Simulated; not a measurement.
Geometry relaxation of LiNbO2 (part 1 of 2)

System: LiNbO2 (P6₃/mmc, 8 atoms in the cell).
Method: DFT PBE, scalar-relativistic, plane waves, PAW, no spin polarisation.

The structure derives from an entry of the Crystallography Open Database. Figures and captions count atoms from 1; the log counts them from 0 in places.

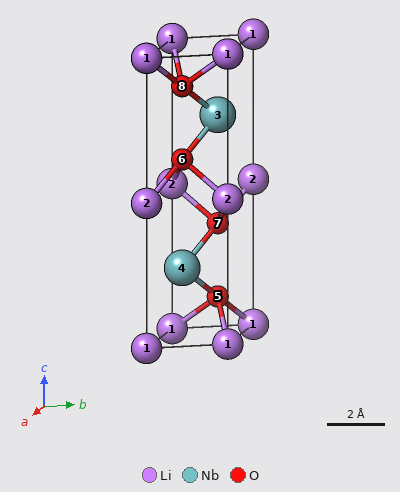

*The structure as given in the input (ball-and-stick view of the cell of the calculation, seen slightly off an axis; atoms are numbered from 1 in the order of the input).*

Input:
```yaml
crystal:
  lattice:
    - [2.9207054171, 0.0, 0.0]
    - [-1.4603527086, 2.5294050882, 0.0]
    - [0.0, 0.0, 10.5300071882]
  atoms:
    - { symbol: Li, position: [0.0, 0.0, 0.0] }
    - { symbol: Li, position: [0.0, 0.0, 0.5] }
    - { symbol: Nb, position: [0.3333333333, 0.6666666667, 0.75] }
    - { symbol: Nb, position: [0.6666666667, 0.3333333333, 0.25] }
    - { symbol: O, position: [0.3333333333, 0.6666666667, 0.1238103074] }
    - { symbol: O, position: [0.6666666667, 0.3333333333, 0.6238103074] }
    - { symbol: O, position: [0.3333333333, 0.6666666667, 0.3761896926] }
    - { symbol: O, position: [0.6666666667, 0.3333333333, 0.8761896926] }
basis:
  ecutwfc: 420
kpoints:
  mp_grid: { grid: [12, 12, 4] }
hamiltonian:
  xc: pbe
scf:
  occupations: { method: gaussian, width: 0.02 }
output:
  forces: true
  stress: true
  eigenvalues: true
  write_density: true
  write_potential: true
  elf: true
  volumetric_format: npy
relax:
  adjacent_minimum: "off"
  f_tol: 0.005
  max_steps: 80
  cell: { stress_tol: 0.05 }
```

Command:
```bash
dft run input.yaml --threads 2 --pin off --max-ram 5120MiB --backend cpu --events-out ev --progress --plain --runs-dir out
```

Output:
```
Engine: dft, x86_64-unknown-linux-gnu
Pseudopotentials: kind: paw
Pseudopotential: Li, paw, valence charge 3, recommended cutoff 420 eV (normal), Li.paw
Pseudopotential: Nb, paw, valence charge 13, recommended cutoff 420 eV (normal), Nb.paw
Pseudopotential: O, paw, valence charge 6, recommended cutoff 420 eV (normal), O.paw
Functional definition: PBE
  parameter kappa = 0.804
  parameter beta = 0.06672455060314922
  exchange = pbe_x(kappa = kappa, mu = beta*pi^2/3)
  correlation = pbe_c(beta = beta)
Crystal: 8 atoms, lattice volume = 77.792 Å³
Basis set: ecut = 420 eV, 1523 PW (Γ), exchange–correlation on 40×40×144 points (8 copies of the dense FFT grid, shifted against one another)
Bands: 36, of which v1, the nominal top of the filled ones, is band 28 counted from 1 (27 counted from 0)
Symmetry: 24 space group operations
Space group: P63/mmc (ITA 194), of the structure as read, at distance tolerance 4.3e-5 Å
k-points: 57 of 576
Non-local potential: Li, projectors of the file, l = 0: 3, l = 1: 2, l = 2: 1
Non-local potential: Nb, projectors of the file, l = 0: 3, l = 1: 2, l = 2: 2, l = 3: 1
Non-local potential: O, projectors of the file, l = 0: 2, l = 1: 2, l = 2: 1
PAW form: soft (Blöchl's): semilocal exchange-correlation on the pseudo side does not see the compensation charge
PAW one-centre angular grid: Li, 110 points (default); XC on 64 Gauss nodes
PAW one-centre angular grid: Nb, 590 points (default); XC on 64 Gauss nodes
PAW one-centre angular grid: O, 110 points (default); XC on 64 Gauss nodes
Initial density: superposition of atomic densities (neutral atoms: chi_scale 0, normalization atom), corrected by the library's trained network
Initial wavefunctions: pseudopotential atomic-orbital guess
Functional: x = pbe(κ = 0.804, μ = 0.2195149727645171), c = pbe(β = 0.06672455060314922)
SCF iter   1: F=—  HF=-11792.932315 eV  |F-HF|=—  |Δ(HF+E_count)|=         —  Δρ=8.89e-3  dr2=3.30e-2  ethr=1.77e-3  ⟨swp⟩=6.7  Hψ=9042  notcnv=0
preconditioner: auto → Resta (q_TF=auto, 2.583 Å⁻¹)  ε∞=6.0  [insulator: Δε(μ)=1.663 eV  Ē_g=11.326 eV  σ=0.020 eV  W_gap=1.00  n_scr=26 (ndim 8)  ℏωp=25.3 eV  f_vac=0.000  D(μ)=0.00/eV (n_scr^D=0)  ε∞_Penn≈6.0]
SCF iter   2: F=—  HF=-11792.931585 eV  |F-HF|=—  |Δ(HF+E_count)|=   7.30e-4  Δρ=4.44e-3  dr2=8.37e-3  ethr=5.90e-5  ⟨swp⟩=2.0  Hψ=2790  notcnv=0  defer=174
SCF iter   3: F=—  HF=-11792.932915 eV  |F-HF|=—  |Δ(HF+E_count)|=   1.33e-3  Δρ=5.55e-4  dr2=2.24e-4  ethr=1.50e-5  ⟨swp⟩=2.5  Hψ=3276  notcnv=0  defer=174
SCF iter   4: F=—  HF=-11792.932999 eV  |F-HF|=—  |Δ(HF+E_count)|=   8.34e-5  Δρ=1.23e-4  dr2=1.19e-5  ethr=4.01e-7  ⟨swp⟩=2.1  Hψ=2652  notcnv=0  defer=174
SCF iter   5: F=—  HF=-11792.932811 eV  |F-HF|=—  |Δ(HF+E_count)|=   1.88e-4  Δρ=3.49e-5  dr2=6.17e-7  ethr=2.13e-8  ⟨swp⟩=2.0  Hψ=2767  notcnv=0  defer=174
SCF iter   6: F=-11792.932811 eV  HF=-11792.932811 eV  |F-HF|=2.33e-10  |Δ(HF+E_count)|=   1.90e-7  Δρ=5.84e-6  dr2=2.56e-8  ethr=1.79e-10  ⟨swp⟩=11.9  Hψ=13204  notcnv=0
SCF 1 converged in 6 iterations: F = -11792.932811 eV  dr2 = 2.56e-8
  greatest PAW one-centre occupation: 1.000 electrons in one spin orbital (limit 2), on the Li atom at site 1 (counted from 0), in its partial waves of l = 0
relax step   1: F+E_penalty+E_count = -11792.93281086 eV  Δ(F+E_penalty+E_count) = +0.000e0 eV  max|allowed force component| = 2.189e-3 eV/Å  Δτ_max = 0.0000 Å  P = -0.027 GPa  Ω = 77.792 Å³  (6 SCF iters, dr2 threshold 1.00e-7 eV, accepted)
Crystal: 8 atoms, lattice volume = 77.775 Å³
Initial density: handed on by an earlier stage of this run
Initial wavefunctions: those handed on with the density
iter 1 solved again at ethr=1.37e-8 eV; its pass at ethr=3.10e-3 eV (dr2=7.65e-6 eV) is discarded
SCF iter   1: F=—  HF=-11792.933048 eV  |F-HF|=—  |Δ(HF+E_count)|=         —  Δρ=7.55e-5  dr2=7.98e-6  ethr=1.37e-8  ⟨swp⟩=3.0  Hψ=9027  notcnv=0
preconditioner: auto → Resta (q_TF=auto, 2.583 Å⁻¹)  ε∞=5.9  [insulator: Δε(μ)=1.633 eV  Ē_g=11.380 eV  σ=0.020 eV  W_gap=1.00  n_scr=26 (ndim 8)  ℏωp=25.3 eV  f_vac=0.000  D(μ)=0.00/eV (n_scr^D=0)  ε∞_Penn≈5.9]
SCF iter   2: F=—  HF=-11792.932860 eV  |F-HF|=—  |Δ(HF+E_count)|=   1.88e-4  Δρ=4.13e-5  dr2=2.80e-6  ethr=1.37e-8  ⟨swp⟩=2.1  Hψ=3451  notcnv=0
SCF iter   3: F=—  HF=-11792.932859 eV  |F-HF|=—  |Δ(HF+E_count)|=   5.85e-7  Δρ=6.88e-6  dr2=5.97e-8  ethr=5.00e-9  ⟨swp⟩=2.0  Hψ=2725  notcnv=0
iter 4 did not close the SCF: its close was put off for the readings that it lacked (scf_convergence_deferred on its scf_iter line)
SCF iter   4: F=-11792.932859 eV  HF=-11792.932859 eV  |F-HF|=1.30e-9  |Δ(HF+E_count)|=   7.68e-9  Δρ=2.99e-6  dr2=5.93e-9  ethr=1.07e-10  ⟨swp⟩=2.0  Hψ=2859  notcnv=0
iter 5 did not close the SCF: its close was put off for the readings that it lacked (scf_convergence_deferred on its scf_iter line)
SCF iter   5: F=-11792.932859 eV  HF=-11792.932859 eV  |F-HF|=5.09e-11  |Δ(HF+E_count)|=  3.97e-10  Δρ=5.79e-7  dr2=2.13e-10  ethr=1.06e-11  ⟨swp⟩=2.2  Hψ=3005  notcnv=0
SCF iter   6: F=-11792.932859 eV  HF=-11792.932859 eV  |F-HF|=3.64e-12  |Δ(HF+E_count)|=  7.64e-11  Δρ=1.25e-7  dr2=1.58e-11  ethr=1.00e-12  ⟨swp⟩=4.8  Hψ=8731  notcnv=0
SCF 2 converged in 6 iterations: F = -11792.932859 eV  dr2 = 1.58e-11
  greatest PAW one-centre occupation: 1.000 electrons in one spin orbital (limit 2), on the Li atom at site 0 (counted from 0), in its partial waves of l = 0
relax step   2: F+E_penalty+E_count = -11792.93285925 eV  Δ(F+E_penalty+E_count) = -4.838e-5 eV  max|allowed force component| = 3.026e-3 eV/Å  Δτ_max = 0.0000 Å  P = +0.029 GPa  Ω = 77.775 Å³  energy of the carried Pulay correction = +5.651e-5 eV  (6 SCF iters, rejected (line search))
Crystal: 8 atoms, lattice volume = 77.784 Å³
iter 1 solved again at ethr=4.59e-9 eV; its pass at ethr=3.10e-3 eV (dr2=2.57e-6 eV) is discarded
SCF iter   1: F=—  HF=-11792.933032 eV  |F-HF|=—  |Δ(HF+E_count)|=         —  Δρ=4.71e-5  dr2=2.71e-6  ethr=4.59e-9  ⟨swp⟩=3.0  Hψ=9038  notcnv=0
preconditioner: auto → Resta (q_TF=auto, 2.583 Å⁻¹)  ε∞=5.9  [insulator: Δε(μ)=1.633 eV  Ē_g=11.381 eV  σ=0.020 eV  W_gap=1.00  n_scr=26 (ndim 8)  ℏωp=25.3 eV  f_vac=0.000  D(μ)=0.00/eV (n_scr^D=0)  ε∞_Penn≈5.9]
SCF iter   2: F=—  HF=-11792.932845 eV  |F-HF|=—  |Δ(HF+E_count)|=   1.88e-4  Δρ=2.51e-5  dr2=1.03e-6  ethr=4.59e-9  ⟨swp⟩=2.0  Hψ=3189  notcnv=0
SCF iter   3: F=—  HF=-11792.932844 eV  |F-HF|=—  |Δ(HF+E_count)|=   2.25e-7  Δρ=4.91e-6  dr2=1.52e-8  ethr=1.84e-9  ⟨swp⟩=2.0  Hψ=2832  notcnv=0
SCF iter   4: F=—  HF=-11792.932844 eV  |F-HF|=—  |Δ(HF+E_count)|=  7.28e-12  Δρ=1.49e-6  dr2=1.49e-9  ethr=2.72e-11  ⟨swp⟩=2.1  Hψ=2821  notcnv=0
SCF iter   5: F=—  HF=-11792.932844 eV  |F-HF|=—  |Δ(HF+E_count)|=  2.36e-10  Δρ=3.45e-7  dr2=1.38e-10  ethr=2.67e-12  ⟨swp⟩=2.0  Hψ=2777  notcnv=0
SCF iter   6: F=-11792.932844 eV  HF=-11792.932844 eV  |F-HF|=3.64e-12  |Δ(HF+E_count)|=  4.37e-11  Δρ=9.38e-8  dr2=8.18e-12  ethr=1.00e-12  ⟨swp⟩=5.5  Hψ=8068  notcnv=0
SCF 3 converged in 6 iterations: F = -11792.932844 eV  dr2 = 8.18e-12
relax step   3: F+E_penalty+E_count = -11792.93284430 eV  Δ(F+E_penalty+E_count) = -3.344e-5 eV  max|allowed force component| = 1.538e-4 eV/Å  Δτ_max = 0.0000 Å  P = -0.002 GPa  Ω = 77.784 Å³  energy of the carried Pulay correction = +2.742e-5 eV  (6 SCF iters, accepted)
Initial wavefunctions: pseudopotential atomic-orbital guess (no wavefunctions were taken with the density)
iter 1 solved again at ethr=1.22e-8 eV; its pass at ethr=3.10e-3 eV (dr2=6.86e-6 eV) is discarded
SCF iter   1: F=—  HF=-11792.933006 eV  |F-HF|=—  |Δ(HF+E_count)|=         —  Δρ=3.49e-6  dr2=6.83e-9  ethr=1.22e-8  ⟨swp⟩=3.4  Hψ=14501  notcnv=0
preconditioner: auto → Resta (q_TF=auto, 2.583 Å⁻¹)  ε∞=5.9  [insulator: Δε(μ)=1.632 eV  Ē_g=11.380 eV  σ=0.020 eV  W_gap=1.00  n_scr=26 (ndim 8)  ℏωp=25.3 eV  f_vac=0.000  D(μ)=0.00/eV (n_scr^D=0)  ε∞_Penn≈5.9]
SCF iter   2: F=—  HF=-11792.932818 eV  |F-HF|=—  |Δ(HF+E_count)|=   1.88e-4  Δρ=2.39e-6  dr2=2.17e-9  ethr=1.22e-11  ⟨swp⟩=3.1  Hψ=4279  notcnv=0
SCF iter   3: F=—  HF=-11792.932818 eV  |F-HF|=—  |Δ(HF+E_count)|=  1.66e-10  Δρ=1.53e-6  dr2=8.12e-10  ethr=3.87e-12  ⟨swp⟩=1.6  Hψ=2381  notcnv=0
iter 4 did not close the SCF: its close was put off for the readings that it lacked (scf_convergence_deferred on its scf_iter line)
SCF iter   4: F=-11792.932818 eV  HF=-11792.932818 eV  |F-HF|=2.55e-11  |Δ(HF+E_count)|=  4.73e-10  Δρ=3.27e-7  dr2=5.67e-11  ethr=1.45e-12  ⟨swp⟩=2.0  Hψ=2887  notcnv=0
iter 5 did not close the SCF: its close was put off for the readings that it lacked (scf_convergence_deferred on its scf_iter line)
SCF iter   5: F=-11792.932818 eV  HF=-11792.932818 eV  |F-HF|=3.64e-12  |Δ(HF+E_count)|=  4.00e-11  Δρ=1.36e-7  dr2=1.62e-11  ethr=1.00e-12  ⟨swp⟩=1.0  Hψ=2052  notcnv=0
iter 6 did not close the SCF: its close was put off for the readings that it lacked (scf_convergence_deferred on its scf_iter line)
SCF iter   6: F=-11792.932818 eV  HF=-11792.932818 eV  |F-HF|=0.00e0  |Δ(HF+E_count)|=    0.00e0  Δρ=8.38e-8  dr2=5.50e-12  ethr=1.00e-12  ⟨swp⟩=1.0  Hψ=2052  notcnv=0
iter 7 did not close the SCF: its close was put off for the readings that it lacked (scf_convergence_deferred on its scf_iter line)
SCF iter   7: F=-11792.932818 eV  HF=-11792.932818 eV  |F-HF|=0.00e0  |Δ(HF+E_count)|=  3.64e-12  Δρ=4.11e-8  dr2=1.21e-12  ethr=1.00e-12  ⟨swp⟩=1.0  Hψ=2052  notcnv=0
SCF iter   8: F=-11792.932818 eV  HF=-11792.932818 eV  |F-HF|=0.00e0  |Δ(HF+E_count)|=    0.00e0  Δρ=1.34e-8  dr2=1.31e-13  ethr=1.00e-12  ⟨swp⟩=3.1  Hψ=6731  notcnv=0
SCF 4 converged in 8 iterations: F = -11792.932818 eV  dr2 = 1.31e-13
relax step   4: F+E_penalty+E_count = -11792.93281828 eV  Δ(F+E_penalty+E_count) = +2.602e-5 eV  max|allowed force component| = 1.359e-4 eV/Å  Δτ_max = 0.0000 Å  P = -0.003 GPa  Ω = 77.784 Å³  stress off target by 3.13e-3 GPa  SCF on the basis re-selected at this cell (its energy is not comparable with the rows above)  (8 SCF iters)
```

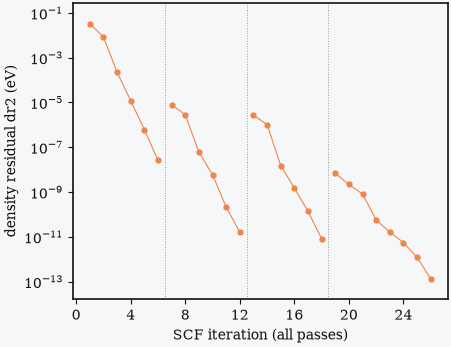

*Convergence of the self-consistent field: density residual dr2 against the SCF iteration. The dotted lines part the SCF passes of the relaxation: geometry steps, rejected trials and re-solves on a re-selected basis.*

The passes take 6, 6, 6 and 8 iterations.

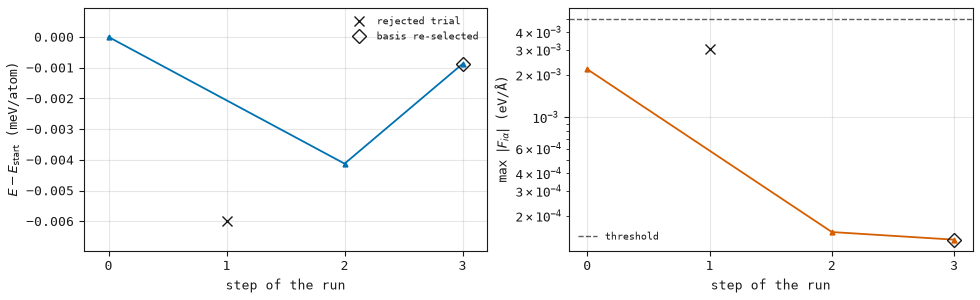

*Progress of the relaxation, step by step (the first geometry is step 0 here and step 1 in the log).*

Over 2 geometry steps the energy falls by next to nothing (0.0 meV per atom). Largest force component: 0.0022 eV/Å at the start, 0.00014 eV/Å at the end. Pressure: −0.03 GPa at the start and 0.00 GPa at the end. The line search rejected the trial step at point 1 (counted from 0) and went back. No atom moves by more than 0.005 Å. The lattice vectors keep their values. The space group stays P6_3/mmc (No. 194). A last SCF at the same geometry on a re-selected plane-wave basis shifts the energy by +0.0 meV per atom. (Atoms are counted from 1 in the order of the input.)

The PBE cell relaxation behind this (8 atoms in its input) took 7 s (wall time) on 2 threads of AMD EPYC 9R45 (Zen 5), with a peak memory of 0.47 GiB. The host was shared, so the time is rough. The program was a development build.
